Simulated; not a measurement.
Geometry relaxation, with input and output: C₂H₈AlCl

C₂H₈AlCl, computed with RKS PBE0-D4/def2-TZVP.

The geometry is a transition state displaced along its imaginary mode. The reaction was set up to form Al1–Cl7 and C2–H6 and to break Al1–C2 and H6–Cl7 (atoms counted from 1 in the order of the input); sticks are drawn by distance alone. Figures and captions count atoms from 1; the log counts them from 0 in places.

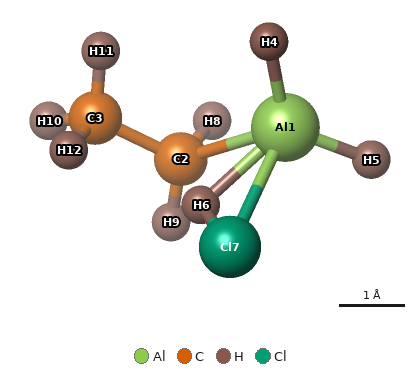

Fig. 1: The starting structure (ball-and-stick view, seen at a tilt; atoms are numbered from 1 in the order of the input). Sticks mark near contacts. Bond lengths as drawn: Al–C 2.10 Å, Al–Cl 2.41 Å, Al–H 1.54 to 1.79 Å, Cl–H 1.52 Å, C–C 1.53 Å and C–H 1.07 to 1.16 Å.

Input:
```yaml
crystal:
  periodic: [false, false, false]
  atoms:
    - {symbol: Al, position_ang: [-0.944272, 1.138690, 0.748767]}
    - {symbol: C, position_ang: [0.021484, 0.003625, -0.728734]}
    - {symbol: C, position_ang: [0.463250, -1.392548, -0.292081]}
    - {symbol: H, position_ang: [-1.523575, 0.231179, 1.936381]}
    - {symbol: H, position_ang: [-1.551032, 2.434853, 0.177573]}
    - {symbol: H, position_ang: [0.728633, 0.806706, 0.216860]}
    - {symbol: Cl, position_ang: [1.333381, 1.702323, 1.287474]}
    - {symbol: H, position_ang: [-0.975772, -0.062143, -1.320179]}
    - {symbol: H, position_ang: [0.708796, 0.420805, -1.452851]}
    - {symbol: H, position_ang: [0.677025, -2.034837, -1.170861]}
    - {symbol: H, position_ang: [-0.281331, -1.920114, 0.275754]}
    - {symbol: H, position_ang: [1.343514, -1.328340, 0.321999]}
basis:
  gaussian: {orbitals: def2-TZVP}
hamiltonian: {xc: pbe0, dispersion: d4}
relax: {f_tol: 0.005, max_steps: 200}
```

Launch command:
```bash
dft run in.yaml --threads 4 --pin off --events-out ev --progress --plain --max-ram 9574MiB
```

Output:
```
Functional definition: PBE0
  name "PBE0"
  cite "Adamo & Barone, J. Chem. Phys. 110, 6158 (1999) doi:10.1063/1.478522"
  cite "Perdew, Burke & Ernzerhof, Phys. Rev. Lett. 77, 3865 (1996) doi:10.1103/PhysRevLett.77.3865"
  parent pbe
  parameter a = 0.25
  parameter kappa = 0.804
  parameter beta = 0.06672455060314922
  exchange = (1 - a)*pbe_x(kappa = kappa, mu = beta*pi^2/3) + a*exact_x
  correlation = pbe_c(beta = beta)
1259 factors; their error is unknown
mean field evaluation 1: about -21307.8788 eV, gradient 5.5e1 eV
mean field evaluation 2: about -21303.2196 eV, gradient 6.7e1 eV
mean field evaluation 4: about -21315.0671 eV, gradient 3.4e0 eV
mean field evaluation 8: about -21315.0892 eV, gradient 2.8e-2 eV
mean field evaluation 16: about -21315.1267 eV, gradient 4.5e-5 eV
mean field -21315.12668702 eV, -783.3164578363 hartree, gradient 4.5e-5 eV, S^2 0.000000; 0 other end points of the search recorded, 0 dependent functions left out
the calculation of the forces begins
reference -21315.12672263 eV, -783.3164591449 hartree; 25, 25 occupied and 159, 159 virtual orbitals, 1259 factors
relax step   1: F+E_penalty+E_count = -21315.33484492 eV  Δ(F+E_penalty+E_count) = +0.000e0 eV  max|allowed force component| = 1.259e0 eV/Å  Δτ_max = 0.0000 Å  (26 SCF iters, accepted)
these checks for a lower state are left out or cut short: starts, cluster_reference, orbital_swaps, neighbouring_geometries, increment
1259 factors; their error is unknown
mean field -21315.36125411 eV, -783.3250780179 hartree, gradient 1.3e-5 eV, S^2 0.000000; 0 other end points of the search recorded, 0 dependent functions left out
[... from here on the field's lines of each further geometry are left out, up to the last ...]
relax step   2: F+E_penalty+E_count = -21315.56752239 eV  Δ(F+E_penalty+E_count) = -2.327e-1 eV  max|allowed force component| = 1.215e0 eV/Å  Δτ_max = 0.1485 Å  (30 SCF iters, accepted)
relax step   3: F+E_penalty+E_count = -21316.06445893 eV  Δ(F+E_penalty+E_count) = -4.969e-1 eV  max|allowed force component| = 2.106e0 eV/Å  Δτ_max = 0.1949 Å  (35 SCF iters, accepted)
relax step   4: F+E_penalty+E_count = -21316.68206470 eV  Δ(F+E_penalty+E_count) = -6.176e-1 eV  max|allowed force component| = 1.548e0 eV/Å  Δτ_max = 0.1973 Å  (33 SCF iters, accepted)
relax step   5: F+E_penalty+E_count = -21316.98717312 eV  Δ(F+E_penalty+E_count) = -3.051e-1 eV  max|allowed force component| = 1.614e0 eV/Å  Δτ_max = 0.1949 Å  (28 SCF iters, accepted)
relax step   6: F+E_penalty+E_count = -21317.16282314 eV  Δ(F+E_penalty+E_count) = -1.757e-1 eV  max|allowed force component| = 6.700e-1 eV/Å  Δτ_max = 0.1998 Å  (28 SCF iters, accepted)
relax step   7: F+E_penalty+E_count = -21317.15948599 eV  Δ(F+E_penalty+E_count) = +3.337e-3 eV  max|allowed force component| = 3.911e-1 eV/Å  Δτ_max = 0.1977 Å  (27 SCF iters, rejected (line search))
relax step   8: F+E_penalty+E_count = -21317.19269101 eV  Δ(F+E_penalty+E_count) = -2.987e-2 eV  max|allowed force component| = 1.982e-1 eV/Å  Δτ_max = 0.0982 Å  (28 SCF iters, accepted)
relax step   9: F+E_penalty+E_count = -21317.20807489 eV  Δ(F+E_penalty+E_count) = -1.538e-2 eV  max|allowed force component| = 6.554e-2 eV/Å  Δτ_max = 0.0999 Å  (27 SCF iters, accepted)
relax step  10: F+E_penalty+E_count = -21317.21165293 eV  Δ(F+E_penalty+E_count) = -3.578e-3 eV  max|allowed force component| = 3.365e-1 eV/Å  Δτ_max = 0.1463 Å  (27 SCF iters, accepted)
relax step  11: F+E_penalty+E_count = -21317.21810348 eV  Δ(F+E_penalty+E_count) = -6.451e-3 eV  max|allowed force component| = 7.206e-2 eV/Å  Δτ_max = 0.0228 Å  (29 SCF iters, accepted)
relax step  12: F+E_penalty+E_count = -21317.21988812 eV  Δ(F+E_penalty+E_count) = -1.785e-3 eV  max|allowed force component| = 4.028e-2 eV/Å  Δτ_max = 0.0362 Å  (28 SCF iters, accepted)
relax step  13: F+E_penalty+E_count = -21317.22084569 eV  Δ(F+E_penalty+E_count) = -9.576e-4 eV  max|allowed force component| = 2.976e-2 eV/Å  Δτ_max = 0.0607 Å  (28 SCF iters, accepted)
relax step  14: F+E_penalty+E_count = -21317.22104571 eV  Δ(F+E_penalty+E_count) = -2.000e-4 eV  max|allowed force component| = 1.444e-2 eV/Å  Δτ_max = 0.0178 Å  (29 SCF iters, accepted)
relax step  15: F+E_penalty+E_count = -21317.22109083 eV  Δ(F+E_penalty+E_count) = -4.513e-5 eV  max|allowed force component| = 5.451e-3 eV/Å  Δτ_max = 0.0055 Å  (30 SCF iters, accepted)
relax step  16: F+E_penalty+E_count = -21317.22110882 eV  Δ(F+E_penalty+E_count) = -1.798e-5 eV  max|allowed force component| = 4.117e-3 eV/Å  Δτ_max = 0.0042 Å  (30 SCF iters, accepted)
the calculation of the forces begins
reference -21317.03847148 eV, -783.3867146192 hartree; 25, 25 occupied and 159, 159 virtual orbitals, 1259 factors
relax step  17: F+E_penalty+E_count = -21317.22112556 eV  Δ(F+E_penalty+E_count) = -1.674e-5 eV  max|allowed force component| = 3.020e-3 eV/Å  Δτ_max = 0.0082 Å  (29 SCF iters, accepted)
```

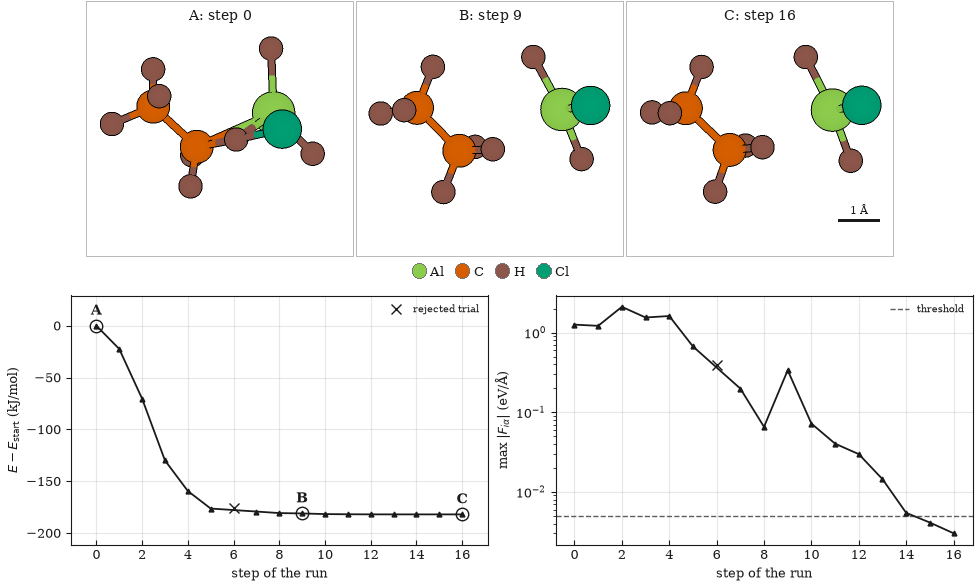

Fig. 2: Frames of the relaxation (ball-and-stick view, seen at a tilt) above the curves, on which the letters mark them (the first geometry is step 0 here and step 1 in the log).

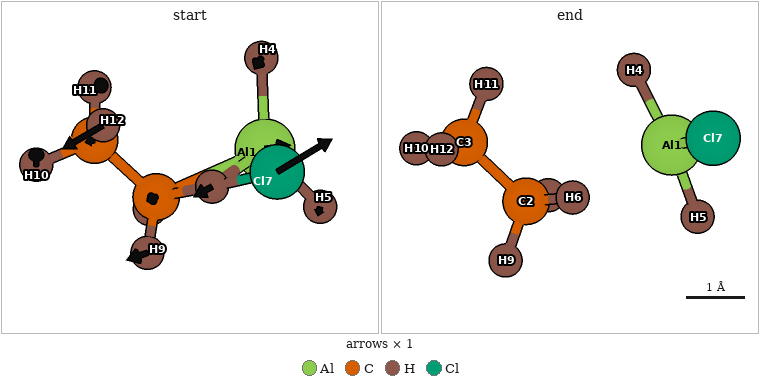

Fig. 3: Before (left) and after (right) the relaxation, at one scale (ball-and-stick view, seen at a tilt). The black arrows give the displacements, at true length. The energy falls by 182.0 kJ/mol in 16 geometry steps. The largest force component goes from 1.3 to 0.003 eV/Å. The line search rejected the trial step at point 6 (counted from 0) and went back. Cl7 moves most after the best rigid fit: 1.16 Å. Largest moves by element: Cl 1.16 Å, H 0.83 Å, Al 0.50 Å, C 0.28 Å. Among the contacts that change: H6–Cl7 1.521 → 2.786 Å, Al1–C2 2.099 → 2.742 Å, Al1–H6 1.787 → 2.257 Å, C2–H6 1.428 → 1.104 Å. New bonds form: C2–H6 (1.43 → 1.10 Å). Bonds break: Al1–C2 (2.10 → 2.74 Å), H6–Cl7 (1.52 → 2.79 Å). Among the angles that change: H6–C2–H8 142.6° → 111.5°, H6–C2–H9 84.9° → 104.5°, H5–Al1–Cl7 105.0° → 117.0°. (Atoms are counted from 1 in the order of the input.)

```
1259 factors; their error is unknown
mean field -21317.03843583 eV, -783.3867133092 hartree, gradient 1.4e-5 eV, S^2 0.000000; 1 other end points of the search recorded, 0 dependent functions left out
the calculation of the forces begins
reference -21317.03847148 eV, -783.3867146192 hartree; 25, 25 occupied and 159, 159 virtual orbitals, 1259 factors
Total energy: -21317.22116121 eV, -783.3934283429 hartree
Atom 0 at    -0.911926     1.507393     1.080007 Å, force     0.002141     0.001480     0.002023 eV/Å
Atom 1 at     0.266803    -0.090425    -0.811592 Å, force     0.001008     0.001823     0.000766 eV/Å
Atom 2 at     0.548086    -1.521973    -0.399149 Å, force    -0.002851     0.000136    -0.000404 eV/Å
Atom 3 at    -1.627495     0.219269     1.642717 Å, force    -0.000586    -0.000776     0.000121 eV/Å
Atom 4 at    -1.526467     2.484220     0.005826 Å, force     0.000395     0.000452    -0.000468 eV/Å
Atom 5 at     0.771987     0.614807    -0.129218 Å, force    -0.000725    -0.003020    -0.002029 eV/Å
Atom 6 at     0.767949     2.203617     2.159111 Å, force    -0.001906    -0.001124    -0.001852 eV/Å
Atom 7 at    -0.811706     0.105283    -0.866133 Å, force    -0.000553    -0.001509     0.000073 eV/Å
Atom 8 at     0.662562     0.154921    -1.799545 Å, force    -0.000223     0.001144     0.000681 eV/Å
Atom 9 at     0.103414    -2.224378    -1.106525 Å, force     0.001037     0.001133    -0.000816 eV/Å
Atom 10 at     0.135478    -1.736947     0.588326 Å, force    -0.000076     0.001153     0.001732 eV/Å
Atom 11 at     1.621416    -1.715589    -0.363721 Å, force     0.002339    -0.000891     0.000173 eV/Å
Dipole moment:    -0.044826    -0.353141    -0.407451 e Å
```

Trajectory as extended XYZ (Å, eV, eV/Å), 9 of the 17 frames kept, from step=1 to step=17:
```
12
Properties=species:S:1:pos:R:3:forces:R:3 step=1 energy=-21315.33485
Al   -0.9443    1.1387    0.7488    0.2648  -0.1642   0.6772
C     0.0215    0.0036   -0.7287   -1.1486  -0.6188  -0.1610
C     0.4632   -1.3925   -0.2921   -0.0343  -0.2038  -1.2587
H    -1.5236    0.2312    1.9364    0.0890   0.0998  -0.3344
H    -1.5510    2.4349    0.1776   -0.3051   0.3946  -0.2323
H     0.7286    0.8067    0.2169   -0.5038  -0.5664  -1.0663
Cl    1.3334    1.7023    1.2875    0.0563   0.4525   0.7370
H    -0.9758   -0.0621   -1.3202    1.2541   0.3154   0.9729
H     0.7088    0.4208   -1.4529    0.2009   0.1388  -0.4038
H     0.6770   -2.0348   -1.1709    0.0771   0.3053   0.4283
H    -0.2813   -1.9201    0.2758   -0.5115  -0.0819   0.3918
H     1.3435   -1.3283    0.3220    0.5612  -0.0712   0.2493
12
Properties=species:S:1:pos:R:3:forces:R:3 step=3 energy=-21316.06446
Al   -0.8735    1.2299    0.7949    0.4027   0.9039   0.8488
C     0.0808   -0.0205   -0.6957    2.1064   0.5647  -0.0746
C     0.4845   -1.4458   -0.3258    0.0125   0.0535   0.5812
H    -1.5508    0.2025    1.7822    0.0145  -0.0742  -0.0892
H    -1.6335    2.4560    0.0984    0.1988  -0.3094   0.0121
H     0.7178    0.7796    0.1092   -1.3246  -1.4480  -1.3826
Cl    1.2680    1.8333    1.5126   -0.7148   0.1650   0.1947
H    -0.9482    0.0335   -1.0709   -0.1934   0.2610   0.2472
H     0.6752    0.3603   -1.5491   -0.2894  -0.2440   0.1239
H     0.5886   -2.0831   -1.2033   -0.1235   0.0098  -0.0743
H    -0.2661   -1.8897    0.3491    0.3267   0.0698  -0.2076
H     1.4574   -1.4558    0.1984   -0.4159   0.0478  -0.1798
12
Properties=species:S:1:pos:R:3:forces:R:3 step=5 energy=-21316.98717
Al   -0.7768    1.3809    0.9566   -0.6938   0.4387   0.2250
C     0.1685   -0.0487   -0.7424   -0.3991  -0.9964  -1.6141
C     0.5034   -1.4815   -0.3478    0.0278   0.2147   0.3352
H    -1.5353    0.1807    1.6870    0.1919   0.1321  -0.0791
H    -1.6143    2.4355    0.0477    0.4060  -0.3354   0.2528
H     0.6328    0.6357   -0.0806    0.7926   0.8201   0.9931
Cl    1.0902    2.0204    1.7782   -0.1135   0.1392   0.1627
H    -0.9093    0.1200   -0.8970    0.1369  -0.0836  -0.0119
H     0.6520    0.2744   -1.6772   -0.2136  -0.2327   0.0579
H     0.5153   -2.1329   -1.2175   -0.1442  -0.1000  -0.0689
H    -0.2266   -1.8544    0.3829    0.2229  -0.0065  -0.1729
H     1.5001   -1.5299    0.1101   -0.2139   0.0097  -0.0800
12
Properties=species:S:1:pos:R:3:forces:R:3 step=7 energy=-21317.15949 accepted=F
Al   -0.8765    1.5278    1.1418    0.1330  -0.3911  -0.3003
C     0.1945   -0.0851   -0.8303   -0.0525  -0.2010  -0.3009
C     0.5250   -1.4929   -0.3674    0.0138  -0.0078   0.0624
H    -1.5148    0.1327    1.5935    0.0114   0.3719   0.1091
H    -1.4887    2.4726    0.0227   -0.0174   0.0315   0.2524
H     0.6374    0.6535   -0.1509    0.0367   0.1230   0.1296
Cl    0.9274    2.1331    2.0848   -0.2163   0.0416   0.0476
H    -0.8835    0.0675   -0.9605    0.0726   0.0101   0.0969
H     0.6463    0.1614   -1.7946    0.0392  -0.0484  -0.0038
H     0.3110   -2.2244   -1.1510    0.0049   0.0442   0.0358
H    -0.0615   -1.7685    0.5147    0.0660   0.0519  -0.0650
H     1.5835   -1.5776   -0.1026   -0.0915  -0.0258  -0.0638
12
Properties=species:S:1:pos:R:3:forces:R:3 step=9 energy=-21317.20807
Al   -0.8685    1.4815    1.0998    0.0247   0.0011   0.0496
C     0.2271   -0.0904   -0.8583    0.0027  -0.0655  -0.0323
C     0.5268   -1.4963   -0.3724   -0.0105  -0.0508  -0.0298
H    -1.5580    0.1902    1.6854   -0.0062  -0.0155  -0.0191
H    -1.5439    2.4848    0.0924   -0.0063   0.0176  -0.0322
H     0.6918    0.6529   -0.1908    0.0273   0.0640   0.0622
Cl    0.8811    2.1419    2.0919   -0.0210   0.0109   0.0039
H    -0.8482    0.0889   -0.9724   -0.0006  -0.0116  -0.0026
H     0.6776    0.1276   -1.8295   -0.0127  -0.0032  -0.0021
H     0.2941   -2.2325   -1.1467    0.0012   0.0417   0.0540
H    -0.0624   -1.7463    0.5129    0.0351   0.0307  -0.0108
H     1.5824   -1.6021   -0.1121   -0.0335  -0.0193  -0.0408
12
Properties=species:S:1:pos:R:3:forces:R:3 step=11 energy=-21317.21810
Al   -0.8904    1.4992    1.0939    0.0143  -0.0012   0.0351
C     0.2524   -0.0928   -0.8422    0.0328   0.0153   0.0260
C     0.5367   -1.5106   -0.3848    0.0028  -0.0669   0.0009
H    -1.5804    0.1899    1.6411    0.0002   0.0080  -0.0051
H    -1.5381    2.4935    0.0561    0.0093  -0.0038  -0.0104
H     0.7496    0.6367   -0.1780   -0.0124  -0.0111   0.0078
Cl    0.8015    2.1899    2.1615   -0.0273  -0.0153  -0.0313
H    -0.8243    0.1032   -0.9127   -0.0064  -0.0107  -0.0137
H     0.6640    0.1256   -1.8302   -0.0053   0.0030   0.0019
H     0.1755   -2.2359   -1.1203    0.0213   0.0599   0.0662
H     0.0439   -1.7263    0.5674    0.0428   0.0206  -0.0543
H     1.6099   -1.6722   -0.2518   -0.0721   0.0022  -0.0231
12
Properties=species:S:1:pos:R:3:forces:R:3 step=13 energy=-21317.22085
Al   -0.9083    1.4979    1.0826   -0.0291   0.0084  -0.0070
C     0.2694   -0.0883   -0.8225    0.0121   0.0162   0.0094
C     0.5434   -1.5159   -0.3923    0.0134  -0.0142   0.0067
H    -1.6163    0.2040    1.6409    0.0032  -0.0076  -0.0035
H    -1.5400    2.4847    0.0270    0.0077  -0.0077  -0.0054
H     0.7715    0.6243   -0.1446   -0.0046  -0.0137  -0.0149
Cl    0.7753    2.1925    2.1534    0.0216   0.0061   0.0122
H    -0.8079    0.1107   -0.8867   -0.0044   0.0005  -0.0012
H     0.6733    0.1451   -1.8103   -0.0022   0.0038   0.0070
H     0.1070   -2.2243   -1.0996    0.0039   0.0062   0.0152
H     0.1162   -1.7185    0.5921    0.0084  -0.0087  -0.0152
H     1.6165   -1.7121   -0.3397   -0.0298   0.0106  -0.0033
12
Properties=species:S:1:pos:R:3:forces:R:3 step=15 energy=-21317.22109
Al   -0.9116    1.5029    1.0811    0.0006   0.0004  -0.0032
C     0.2688   -0.0887   -0.8153   -0.0047  -0.0031  -0.0049
C     0.5455   -1.5191   -0.3959    0.0020   0.0027   0.0007
H    -1.6217    0.2092    1.6384    0.0000   0.0025   0.0016
H    -1.5304    2.4825    0.0118   -0.0008  -0.0006   0.0003
H     0.7741    0.6185   -0.1355    0.0020   0.0042   0.0055
Cl    0.7683    2.2006    2.1588   -0.0002  -0.0015   0.0012
H    -0.8091    0.1096   -0.8734    0.0014   0.0000   0.0017
H     0.6673    0.1518   -1.8034   -0.0004  -0.0019  -0.0001
H     0.0985   -2.2234   -1.0998   -0.0006  -0.0019  -0.0018
H     0.1324   -1.7275    0.5928   -0.0005  -0.0008  -0.0011
H     1.6182   -1.7161   -0.3596    0.0012   0.0000   0.0001
12
Properties=species:S:1:pos:R:3:forces:R:3 step=17 energy=-21317.22113
Al   -0.9119    1.5074    1.0800    0.0021   0.0015   0.0020
C     0.2668   -0.0904   -0.8116    0.0010   0.0018   0.0008
C     0.5481   -1.5220   -0.3991   -0.0029   0.0001  -0.0004
H    -1.6275    0.2193    1.6427   -0.0006  -0.0008   0.0001
H    -1.5265    2.4842    0.0058    0.0004   0.0005  -0.0005
H     0.7720    0.6148   -0.1292   -0.0007  -0.0030  -0.0020
Cl    0.7679    2.2036    2.1591   -0.0019  -0.0011  -0.0019
H    -0.8117    0.1053   -0.8661   -0.0006  -0.0015   0.0001
H     0.6626    0.1549   -1.7995   -0.0002   0.0011   0.0007
H     0.1034   -2.2244   -1.1065    0.0010   0.0011  -0.0008
H     0.1355   -1.7369    0.5883   -0.0001   0.0012   0.0017
H     1.6214   -1.7156   -0.3637    0.0023  -0.0009   0.0002
```

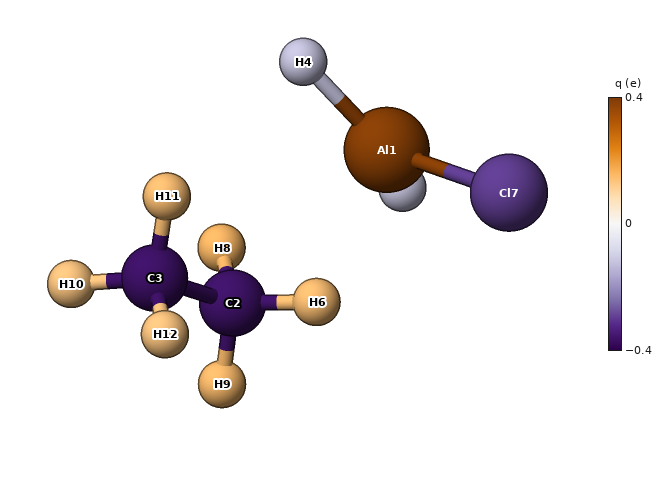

Fig. 4: Mulliken charges, as the colour of each atom (ball-and-stick view, seen at a tilt; atoms are numbered from 1 in the order of the input). By element: Al +0.38, C −0.36, H −0.11 to +0.16 and Cl −0.29 e.

Results in brief:

| quantity | value |
| --- | --- |
| outcome | converged |
| total energy | −21317.2212 eV |
| mean-field energy | −21317.0385 eV |
| dispersion energy | −0.1827 eV |
| SCF solution under orbital rotations | stable |
| largest force (length of the vector) at the end | 0.004 eV/Å |
| dipole moment | 2.60 D |
| hardware | 4 threads of Arm Neoverse V1, 23 GiB of memory available, shared host |
| wall time | 52 s (CPU time 3.2 min) |
| peak memory | 0.47 GiB |
